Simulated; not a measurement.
**CHAlO (triplet): PBE, BLYP, r2SCAN, B97M-V, PBE0, B3LYP over vertical spin and charge gaps, def2-QZVPP**

How well do these functionals follow the top wave-function level for CHAlO (triplet) over vertical spin and charge gaps?

Method: def2-QZVPP, all electrons in the functionals; program: unnamed code, Gaussian basis.

To be run: PBE, BLYP, r2SCAN, B97M-V, PBE0, B3LYP, at charge 0, triplet; charge 0, singlet; charge 0, quintet; charge 1, doublet; charge 1, quartet.

8 further runs of the same task are left out: 2 that didn't finish, 6 set aside as unsound or not needed.

### Step 1. What is computed

The geometry is a PBE0/def2-TZVP stationary point (not a proven minimum).

4 atoms, charge 0, spin multiplicity 3.

Atoms are counted from 1 here; the program's logs count them from 0.

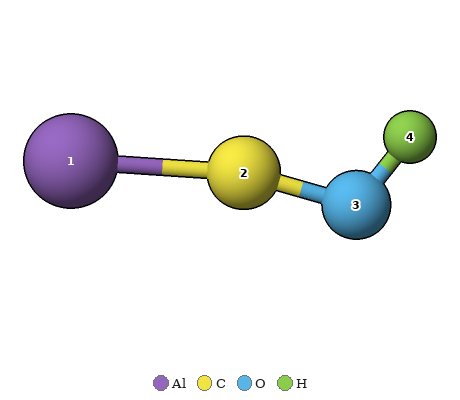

The structure; aluminium purple, carbon yellow, oxygen blue, hydrogen green; atoms are numbered from 1 in the order of the file.

No dispersion term is added; B97M-V holds VV10 nonlocal correlation. B3LYP takes the VWN-RPA correlation.

The geometry shown and the zero of energy belong to the point charge 0, triplet. The yardstick, UCCSD(T), and other wave-function levels (R restricted, U unrestricted, valence and pair active spaces) come from earlier runs.

### Step 2. PBE, charge 0, triplet

in.yaml reads:

```yaml
crystal:
  periodic: [false, false, false]
  atoms:
    - {symbol: Al, position_ang: [0.000001, -0.162615, 2.220099]}
    - {symbol: C, position_ang: [-0.000032, -0.075678, 0.288964]}
    - {symbol: O, position_ang: [0.000003, -0.291771, -0.998684]}
    - {symbol: H, position_ang: [0.000028, 0.530064, -1.510380]}
basis:
  gaussian: {orbitals: "def2-QZVPP.json"}
magnetization: {spin_polarized: true, initial_magnetization: 2}
hamiltonian: {xc: {name: PBE}}
output: {orbitals: {seedname: orbitals}}
```

On the command line:

```
$ dft run in.yaml --threads 1 --pin off --events-out ev --progress --plain --max-ram 2393MiB
```

Log, shortened:

```text
Functional definition: PBE
  name "PBE"
  cite "Perdew, Burke & Ernzerhof, Phys. Rev. Lett. 77, 3865 (1996) doi:10.1103/PhysRevLett.77.3865"
  parent pbe
[...]
757 factors; their error is unknown
[...]
mean field -9688.26660408 eV, -356.0372307571 hartree, gradient 1.4e-5 eV, S^2 2.013343; 3 other end points of the search recorded, 0 dependent functions left out
reference -9688.26664668 eV, -356.0372323226 hartree; 15, 13 occupied and 199, 201 virtual orbitals, 757 factors
Total energy: -9688.26664668 eV, -356.0372323226 hartree
```

Run time: 6.5 s. Hardware: 1 thread of Intel Xeon at 2.60GHz, shared host; peak memory 0.39 GiB.

From the report: ⟨S²⟩ of the determinant 2.013 (pure triplet: 2.00).

### Step 3. PBE, charge 0, singlet

in.yaml: that of step 2 with these lines changed.

```diff
@@ -9,3 +9,3 @@
   gaussian: {orbitals: "def2-QZVPP.json"}
-magnetization: {spin_polarized: true, initial_magnetization: 2}
+magnetization: {spin_polarized: true, initial_magnetization: 0}
 hamiltonian: {xc: {name: PBE}}
```

Launched as before.

Log, shortened:

```text
Functional definition: PBE
  name "PBE"
  cite "Perdew, Burke & Ernzerhof, Phys. Rev. Lett. 77, 3865 (1996) doi:10.1103/PhysRevLett.77.3865"
  parent pbe
[...]
757 factors; their error is unknown
[...]
mean field -9688.09951658 eV, -356.0310904048 hartree, gradient 6.8e-6 eV, S^2 0.874507; 9 other end points of the search recorded, 0 dependent functions left out
reference -9688.09955829 eV, -356.0310919375 hartree; 14, 14 occupied and 200, 200 virtual orbitals, 757 factors
Total energy: -9688.09955829 eV, -356.0310919375 hartree
```

It took 21 s on 1 thread of Intel Xeon at 2.60GHz, shared host; peak memory 0.54 GiB.

From the report: ⟨S²⟩ of the determinant 0.875 (pure singlet: 0.00). The determinant is far from a pure spin state, so its energy mixes those of several spin states (harmless only where they are near-degenerate, as at dissociation).

From charge 0, triplet: +0.167 eV.

### Step 4. PBE, charge 0, quintet

in.yaml: that of step 3 with these lines changed.

```diff
@@ -9,3 +9,3 @@
   gaussian: {orbitals: "def2-QZVPP.json"}
-magnetization: {spin_polarized: true, initial_magnetization: 0}
+magnetization: {spin_polarized: true, initial_magnetization: 4}
 hamiltonian: {xc: {name: PBE}}
```

The command is unchanged.

Log, shortened:

```text
Functional definition: PBE
  name "PBE"
  cite "Perdew, Burke & Ernzerhof, Phys. Rev. Lett. 77, 3865 (1996) doi:10.1103/PhysRevLett.77.3865"
  parent pbe
[...]
757 factors; their error is unknown
[...]
mean field -9685.41114532 eV, -355.9322945831 hartree, gradient 3.5e-6 eV, S^2 6.005501; 4 other end points of the search recorded, 0 dependent functions left out
reference -9685.41119407 eV, -355.9322963744 hartree; 16, 12 occupied and 198, 202 virtual orbitals, 757 factors
Total energy: -9685.41119407 eV, -355.9322963744 hartree
```

Wall time 8.5 s (1 thread of Intel Xeon at 2.60GHz, shared host); peak memory 0.42 GiB.

From the report: ⟨S²⟩ of the determinant 6.006 (pure quintet: 6.00).

From charge 0, triplet: +2.855 eV.

### Step 5. PBE, charge 1, doublet

in.yaml: that of step 4 with these lines changed.

```diff
@@ -9,3 +9,4 @@
   gaussian: {orbitals: "def2-QZVPP.json"}
-magnetization: {spin_polarized: true, initial_magnetization: 4}
+total_charge: 1
+magnetization: {spin_polarized: true, initial_magnetization: 1}
 hamiltonian: {xc: {name: PBE}}
```

Launched as before.

Log, shortened:

```text
Functional definition: PBE
  name "PBE"
  cite "Perdew, Burke & Ernzerhof, Phys. Rev. Lett. 77, 3865 (1996) doi:10.1103/PhysRevLett.77.3865"
  parent pbe
[...]
757 factors; their error is unknown
[...]
mean field -9680.48193767 eV, -355.7511495431 hartree, gradient 1.4e-5 eV, S^2 1.112535; 10 other end points of the search recorded, 0 dependent functions left out
reference -9680.48197586 eV, -355.7511509464 hartree; 14, 13 occupied and 200, 201 virtual orbitals, 757 factors
Total energy: -9680.48197586 eV, -355.7511509464 hartree
```

Run time: 19 s. Hardware: 1 thread of Intel Xeon at 2.60GHz, shared host; peak memory 0.5 GiB.

From the report: ⟨S²⟩ of the determinant 1.113 (pure doublet: 0.75).

From charge 0, triplet: +7.785 eV.

### Step 6. PBE, charge 1, quartet

in.yaml: that of step 5 with these lines changed.

```diff
@@ -10,3 +10,3 @@
 total_charge: 1
-magnetization: {spin_polarized: true, initial_magnetization: 1}
+magnetization: {spin_polarized: true, initial_magnetization: 3}
 hamiltonian: {xc: {name: PBE}}
```

Launched as before.

Log, shortened:

```text
Functional definition: PBE
  name "PBE"
  cite "Perdew, Burke & Ernzerhof, Phys. Rev. Lett. 77, 3865 (1996) doi:10.1103/PhysRevLett.77.3865"
  parent pbe
[...]
757 factors; their error is unknown
[...]
mean field -9680.14125433 eV, -355.7386296613 hartree, gradient 1.5e-5 eV, S^2 3.754849; 0 other end points of the search recorded, 0 dependent functions left out
reference -9680.14129993 eV, -355.7386313370 hartree; 15, 12 occupied and 199, 202 virtual orbitals, 757 factors
Total energy: -9680.14129993 eV, -355.7386313370 hartree
```

Run time: 4.3 s. Hardware: 1 thread of Intel Xeon at 2.60GHz, shared host; peak memory 0.26 GiB.

From the report: ⟨S²⟩ of the determinant 3.755 (pure quartet: 3.75).

From charge 0, triplet: +8.125 eV.

### Step 7. BLYP, charge 0, triplet

in.yaml: that of step 6 with these lines changed.

```diff
@@ -9,5 +9,3 @@
   gaussian: {orbitals: "def2-QZVPP.json"}
-total_charge: 1
-magnetization: {spin_polarized: true, initial_magnetization: 3}
-hamiltonian: {xc: {name: PBE}}
-output: {orbitals: {seedname: orbitals}}
+magnetization: {spin_polarized: true, initial_magnetization: 2}
+hamiltonian: {xc: {name: BLYP}}
```

Launched as before.

Log, shortened:

```text
Functional definition: BLYP
  name "BLYP"
  cite "Becke, Phys. Rev. A 38, 3098 (1988) doi:10.1103/PhysRevA.38.3098"
  cite "Lee, Yang & Parr, Phys. Rev. B 37, 785 (1988) doi:10.1103/PhysRevB.37.785"
[...]
757 factors; their error is unknown
[...]
mean field -9695.07607771 eV, -356.2874742974 hartree, gradient 5.0e-6 eV, S^2 2.009400; 1 other end points of the search recorded, 0 dependent functions left out
reference -9695.07636401 eV, -356.2874848188 hartree; 15, 13 occupied and 199, 201 virtual orbitals, 757 factors
Total energy: -9695.07636401 eV, -356.2874848188 hartree
```

Run time: 7 s. Hardware: 1 thread of Intel Xeon at 2.60GHz, shared host; peak memory 0.39 GiB.

From the report: ⟨S²⟩ of the determinant 2.009 (pure triplet: 2.00).

### Step 8. BLYP, charge 0, singlet

in.yaml: that of step 7 with these lines changed.

```diff
@@ -9,3 +9,3 @@
   gaussian: {orbitals: "def2-QZVPP.json"}
-magnetization: {spin_polarized: true, initial_magnetization: 2}
+magnetization: {spin_polarized: true, initial_magnetization: 0}
 hamiltonian: {xc: {name: BLYP}}
```

The command is unchanged.

Log, shortened:

```text
Functional definition: BLYP
  name "BLYP"
  cite "Becke, Phys. Rev. A 38, 3098 (1988) doi:10.1103/PhysRevA.38.3098"
  cite "Lee, Yang & Parr, Phys. Rev. B 37, 785 (1988) doi:10.1103/PhysRevB.37.785"
[...]
757 factors; their error is unknown
[...]
mean field -9694.96207988 eV, -356.2832849541 hartree, gradient 6.4e-6 eV, S^2 0.842322; 8 other end points of the search recorded, 0 dependent functions left out
reference -9694.96236901 eV, -356.2832955796 hartree; 14, 14 occupied and 200, 200 virtual orbitals, 757 factors
Total energy: -9694.96236901 eV, -356.2832955796 hartree
```

Run time: 23 s. Hardware: 1 thread of Intel Xeon at 2.60GHz, shared host; peak memory 0.53 GiB.

From the report: ⟨S²⟩ of the determinant 0.842 (pure singlet: 0.00). The determinant is far from a pure spin state, so its energy mixes those of several spin states (harmless only where they are near-degenerate, as at dissociation).

From charge 0, triplet: +0.114 eV.

### Step 9. BLYP, charge 0, quintet

in.yaml: that of step 8 with these lines changed.

```diff
@@ -9,3 +9,3 @@
   gaussian: {orbitals: "def2-QZVPP.json"}
-magnetization: {spin_polarized: true, initial_magnetization: 0}
+magnetization: {spin_polarized: true, initial_magnetization: 4}
 hamiltonian: {xc: {name: BLYP}}
```

Same command.

Log, shortened:

```text
Functional definition: BLYP
  name "BLYP"
  cite "Becke, Phys. Rev. A 38, 3098 (1988) doi:10.1103/PhysRevA.38.3098"
  cite "Lee, Yang & Parr, Phys. Rev. B 37, 785 (1988) doi:10.1103/PhysRevB.37.785"
[...]
757 factors; their error is unknown
[...]
mean field -9691.95909338 eV, -356.1729272359 hartree, gradient 4.1e-6 eV, S^2 6.005196; 4 other end points of the search recorded, 0 dependent functions left out
reference -9691.95938035 eV, -356.1729377817 hartree; 16, 12 occupied and 198, 202 virtual orbitals, 757 factors
Total energy: -9691.95938035 eV, -356.1729377817 hartree
```

It took 8.5 s on 1 thread of Intel Xeon at 2.60GHz, shared host; peak memory 0.42 GiB.

From the report: ⟨S²⟩ of the determinant 6.005 (pure quintet: 6.00).

From charge 0, triplet: +3.117 eV.

### Step 10. BLYP, charge 1, doublet

in.yaml: that of step 9 with these lines changed.

```diff
@@ -9,3 +9,4 @@
   gaussian: {orbitals: "def2-QZVPP.json"}
-magnetization: {spin_polarized: true, initial_magnetization: 4}
+total_charge: 1
+magnetization: {spin_polarized: true, initial_magnetization: 1}
 hamiltonian: {xc: {name: BLYP}}
```

The command is unchanged.

Log, shortened:

```text
Functional definition: BLYP
  name "BLYP"
  cite "Becke, Phys. Rev. A 38, 3098 (1988) doi:10.1103/PhysRevA.38.3098"
  cite "Lee, Yang & Parr, Phys. Rev. B 37, 785 (1988) doi:10.1103/PhysRevB.37.785"
[...]
757 factors; their error is unknown
[...]
mean field -9687.49995518 eV, -356.0090569296 hartree, gradient 8.9e-6 eV, S^2 0.998269; 10 other end points of the search recorded, 0 dependent functions left out
reference -9687.50022919 eV, -356.0090669993 hartree; 14, 13 occupied and 200, 201 virtual orbitals, 757 factors
Total energy: -9687.50022919 eV, -356.0090669993 hartree
```

Wall time 26 s (1 thread of Intel Xeon at 2.60GHz, shared host); peak memory 0.54 GiB.

From the report: ⟨S²⟩ of the determinant 0.998 (pure doublet: 0.75).

From charge 0, triplet: +7.576 eV.

### Step 11. BLYP, charge 1, quartet

in.yaml: that of step 10 with these lines changed.

```diff
@@ -10,3 +10,3 @@
 total_charge: 1
-magnetization: {spin_polarized: true, initial_magnetization: 1}
+magnetization: {spin_polarized: true, initial_magnetization: 3}
 hamiltonian: {xc: {name: BLYP}}
```

The command is unchanged.

Log, shortened:

```text
Functional definition: BLYP
  name "BLYP"
  cite "Becke, Phys. Rev. A 38, 3098 (1988) doi:10.1103/PhysRevA.38.3098"
  cite "Lee, Yang & Parr, Phys. Rev. B 37, 785 (1988) doi:10.1103/PhysRevB.37.785"
[...]
757 factors; their error is unknown
[...]
mean field -9686.93963973 eV, -355.9884657164 hartree, gradient 1.5e-5 eV, S^2 3.754615; 0 other end points of the search recorded, 0 dependent functions left out
reference -9686.93992602 eV, -355.9884762374 hartree; 15, 12 occupied and 199, 202 virtual orbitals, 757 factors
Total energy: -9686.93992602 eV, -355.9884762374 hartree
```

Wall time 4.9 s (1 thread of Intel Xeon at 2.60GHz, shared host); peak memory 0.26 GiB.

From the report: ⟨S²⟩ of the determinant 3.755 (pure quartet: 3.75).

From charge 0, triplet: +8.136 eV.

### Step 12. r2SCAN, charge 0, triplet

in.yaml: that of step 11 with these lines changed.

```diff
@@ -9,4 +9,3 @@
   gaussian: {orbitals: "def2-QZVPP.json"}
-total_charge: 1
-magnetization: {spin_polarized: true, initial_magnetization: 3}
-hamiltonian: {xc: {name: BLYP}}
+magnetization: {spin_polarized: true, initial_magnetization: 2}
+hamiltonian: {xc: {name: r2SCAN}}
```

The command is unchanged.

Log, shortened:

```text
Functional definition: r2SCAN
  name "r2SCAN"
  cite "Furness, Kaplan, Ning, Perdew & Sun, J. Phys. Chem. Lett. 11, 8208 (2020) doi:10.1021/acs.jpclett.0c02405"
  cite "Furness, Kaplan, Ning, Perdew & Sun, J. Phys. Chem. Lett. 11, 9248 (2020) doi:10.1021/acs.jpclett.0c03077"
  parent r2scan
[...]
757 factors; their error is unknown
[...]
mean field -9692.94537283 eV, -356.2091723372 hartree, gradient 5.8e-5 eV, S^2 2.029105; 4 other end points of the search recorded, 0 dependent functions left out
reference -9692.94539276 eV, -356.2091730695 hartree; 15, 13 occupied and 199, 201 virtual orbitals, 757 factors
Total energy: -9692.94539276 eV, -356.2091730695 hartree
```

Wall time 12 s (1 thread of Intel Xeon at 2.60GHz, shared host); peak memory 0.44 GiB.

From the report: ⟨S²⟩ of the determinant 2.029 (pure triplet: 2.00).

### Step 13. r2SCAN, charge 0, singlet

in.yaml: that of step 12 with these lines changed.

```diff
@@ -9,3 +9,3 @@
   gaussian: {orbitals: "def2-QZVPP.json"}
-magnetization: {spin_polarized: true, initial_magnetization: 2}
+magnetization: {spin_polarized: true, initial_magnetization: 0}
 hamiltonian: {xc: {name: r2SCAN}}
```

Same command.

Log, shortened:

```text
Functional definition: r2SCAN
  name "r2SCAN"
  cite "Furness, Kaplan, Ning, Perdew & Sun, J. Phys. Chem. Lett. 11, 8208 (2020) doi:10.1021/acs.jpclett.0c02405"
  cite "Furness, Kaplan, Ning, Perdew & Sun, J. Phys. Chem. Lett. 11, 9248 (2020) doi:10.1021/acs.jpclett.0c03077"
  parent r2scan
[...]
757 factors; their error is unknown
[...]
mean field -9692.76482786 eV, -356.2025374318 hartree, gradient 6.6e-6 eV, S^2 0.939178; 12 other end points of the search recorded, 0 dependent functions left out
reference -9692.76484675 eV, -356.2025381262 hartree; 14, 14 occupied and 200, 200 virtual orbitals, 757 factors
Total energy: -9692.76484675 eV, -356.2025381262 hartree
```

Wall time 54 s (1 thread of Intel Xeon at 2.60GHz, shared host); peak memory 0.57 GiB.

From the report: ⟨S²⟩ of the determinant 0.939 (pure singlet: 0.00). The determinant is far from a pure spin state, so its energy mixes those of several spin states (harmless only where they are near-degenerate, as at dissociation).

From charge 0, triplet: +0.181 eV.

### Step 14. r2SCAN, charge 0, quintet

in.yaml: that of step 13 with these lines changed.

```diff
@@ -9,3 +9,3 @@
   gaussian: {orbitals: "def2-QZVPP.json"}
-magnetization: {spin_polarized: true, initial_magnetization: 0}
+magnetization: {spin_polarized: true, initial_magnetization: 4}
 hamiltonian: {xc: {name: r2SCAN}}
```

The command is unchanged.

Log, shortened:

```text
Functional definition: r2SCAN
  name "r2SCAN"
  cite "Furness, Kaplan, Ning, Perdew & Sun, J. Phys. Chem. Lett. 11, 8208 (2020) doi:10.1021/acs.jpclett.0c02405"
  cite "Furness, Kaplan, Ning, Perdew & Sun, J. Phys. Chem. Lett. 11, 9248 (2020) doi:10.1021/acs.jpclett.0c03077"
  parent r2scan
[...]
757 factors; their error is unknown
[...]
mean field -9690.35646509 eV, -356.1140317327 hartree, gradient 6.2e-6 eV, S^2 6.011237; 3 other end points of the search recorded, 0 dependent functions left out
reference -9690.35648800 eV, -356.1140325744 hartree; 16, 12 occupied and 198, 202 virtual orbitals, 757 factors
Total energy: -9690.35648800 eV, -356.1140325744 hartree
```

Wall time 14 s (1 thread of Intel Xeon at 2.60GHz, shared host); peak memory 0.45 GiB.

From the report: ⟨S²⟩ of the determinant 6.011 (pure quintet: 6.00).

From charge 0, triplet: +2.589 eV.

### Step 15. r2SCAN, charge 1, doublet

in.yaml: that of step 14 with these lines changed.

```diff
@@ -9,3 +9,4 @@
   gaussian: {orbitals: "def2-QZVPP.json"}
-magnetization: {spin_polarized: true, initial_magnetization: 4}
+total_charge: 1
+magnetization: {spin_polarized: true, initial_magnetization: 1}
 hamiltonian: {xc: {name: r2SCAN}}
```

Launched as before.

Log, shortened:

```text
Functional definition: r2SCAN
  name "r2SCAN"
  cite "Furness, Kaplan, Ning, Perdew & Sun, J. Phys. Chem. Lett. 11, 8208 (2020) doi:10.1021/acs.jpclett.0c02405"
  cite "Furness, Kaplan, Ning, Perdew & Sun, J. Phys. Chem. Lett. 11, 9248 (2020) doi:10.1021/acs.jpclett.0c03077"
  parent r2scan
[...]
757 factors; their error is unknown
[...]
mean field -9685.07539990 eV, -355.9199561663 hartree, gradient 4.4e-6 eV, S^2 1.281358; 9 other end points of the search recorded, 0 dependent functions left out
reference -9685.07541471 eV, -355.9199567108 hartree; 14, 13 occupied and 200, 201 virtual orbitals, 757 factors
Total energy: -9685.07541471 eV, -355.9199567108 hartree
```

It took 44 s on 1 thread of Intel Xeon at 2.60GHz, shared host; peak memory 0.61 GiB.

From the report: ⟨S²⟩ of the determinant 1.281 (pure doublet: 0.75). The determinant is far from a pure spin state, so its energy mixes those of several spin states (harmless only where they are near-degenerate, as at dissociation).

From charge 0, triplet: +7.870 eV.

### Step 16. r2SCAN, charge 1, quartet

in.yaml: that of step 15 with these lines changed.

```diff
@@ -10,3 +10,3 @@
 total_charge: 1
-magnetization: {spin_polarized: true, initial_magnetization: 1}
+magnetization: {spin_polarized: true, initial_magnetization: 3}
 hamiltonian: {xc: {name: r2SCAN}}
```

Launched as before.

Log, shortened:

```text
Functional definition: r2SCAN
  name "r2SCAN"
  cite "Furness, Kaplan, Ning, Perdew & Sun, J. Phys. Chem. Lett. 11, 8208 (2020) doi:10.1021/acs.jpclett.0c02405"
  cite "Furness, Kaplan, Ning, Perdew & Sun, J. Phys. Chem. Lett. 11, 9248 (2020) doi:10.1021/acs.jpclett.0c03077"
  parent r2scan
[...]
757 factors; their error is unknown
[...]
mean field -9684.98064466 eV, -355.9164739755 hartree, gradient 5.6e-5 eV, S^2 3.759717; 0 other end points of the search recorded, 0 dependent functions left out
reference -9684.98065972 eV, -355.9164745289 hartree; 15, 12 occupied and 199, 202 virtual orbitals, 757 factors
Total energy: -9684.98065972 eV, -355.9164745289 hartree
```

It took 8 s on 1 thread of Intel Xeon at 2.60GHz, shared host; peak memory 0.3 GiB.

From the report: ⟨S²⟩ of the determinant 3.760 (pure quartet: 3.75).

From charge 0, triplet: +7.965 eV.

### Step 17. B97M-V, charge 0, triplet

in.yaml: that of step 16 with these lines changed.

```diff
@@ -9,4 +9,3 @@
   gaussian: {orbitals: "def2-QZVPP.json"}
-total_charge: 1
-magnetization: {spin_polarized: true, initial_magnetization: 3}
-hamiltonian: {xc: {name: r2SCAN}}
+magnetization: {spin_polarized: true, initial_magnetization: 2}
+hamiltonian: {xc: {name: B97M-V}}
```

Same command.

Log, shortened:

```text
Functional definition: B97M-V
  name "B97M-V"
  cite "Mardirossian & Head-Gordon, J. Chem. Phys. 142, 074111 (2015) doi:10.1063/1.4907719"
  cite "Becke, J. Chem. Phys. 107, 8554 (1997) doi:10.1063/1.475007"
  cite "Vydrov & Van Voorhis, J. Chem. Phys. 133, 244103 (2010) doi:10.1063/1.3521275"
  # Of w^i u^j: cxij and so on, Table III.
[...]
  gx(w, u) = cx00 + cx01*u + cx02*u^2 + (cx10 + cx11*u)*w
[...]
  gos(w, u) = cos00 + cos01*u + cos03*u^3 + cos10*w + cos32*w^3*u^2
[...]
      + integral(e_c_pw_mod_opposite_spin*gos(b97_w_opposite, b97_u_opposite)) + vv10(b, c)
757 factors; their error is unknown
[...]
mean field -9693.00732795 eV, -356.2114491459 hartree, gradient 1.2e-5 eV, S^2 2.015922; 0 other end points of the search recorded, 0 dependent functions left out
reference -9693.00739001 eV, -356.2114514266 hartree; 15, 13 occupied and 199, 201 virtual orbitals, 757 factors
Total energy: -9693.00739001 eV, -356.2114514266 hartree
```

Wall time 15 s (1 thread of Intel Xeon at 2.60GHz, shared host); peak memory 0.5 GiB.

From the report: ⟨S²⟩ of the determinant 2.016 (pure triplet: 2.00).

### Step 18. B97M-V, charge 0, singlet

in.yaml: that of step 17 with these lines changed.

```diff
@@ -9,3 +9,3 @@
   gaussian: {orbitals: "def2-QZVPP.json"}
-magnetization: {spin_polarized: true, initial_magnetization: 2}
+magnetization: {spin_polarized: true, initial_magnetization: 0}
 hamiltonian: {xc: {name: B97M-V}}
```

The command is unchanged.

Log, shortened:

```text
Functional definition: B97M-V
  name "B97M-V"
  cite "Mardirossian & Head-Gordon, J. Chem. Phys. 142, 074111 (2015) doi:10.1063/1.4907719"
  cite "Becke, J. Chem. Phys. 107, 8554 (1997) doi:10.1063/1.475007"
  cite "Vydrov & Van Voorhis, J. Chem. Phys. 133, 244103 (2010) doi:10.1063/1.3521275"
  # Of w^i u^j: cxij and so on, Table III.
[...]
  gx(w, u) = cx00 + cx01*u + cx02*u^2 + (cx10 + cx11*u)*w
[...]
  gos(w, u) = cos00 + cos01*u + cos03*u^3 + cos10*w + cos32*w^3*u^2
[...]
      + integral(e_c_pw_mod_opposite_spin*gos(b97_w_opposite, b97_u_opposite)) + vv10(b, c)
757 factors; their error is unknown
[...]
mean field -9692.79060451 eV, -356.2034847062 hartree, gradient 7.5e-6 eV, S^2 0.820827; 10 other end points of the search recorded, 0 dependent functions left out
reference -9692.79066504 eV, -356.2034869307 hartree; 14, 14 occupied and 200, 200 virtual orbitals, 757 factors
Total energy: -9692.79066504 eV, -356.2034869307 hartree
```

Wall time 58 s (1 thread of Intel Xeon at 2.60GHz, shared host); peak memory 0.68 GiB.

From the report: ⟨S²⟩ of the determinant 0.821 (pure singlet: 0.00). The determinant is far from a pure spin state, so its energy mixes those of several spin states (harmless only where they are near-degenerate, as at dissociation).

From charge 0, triplet: +0.217 eV.

(Part 1 of 2 ends here.)
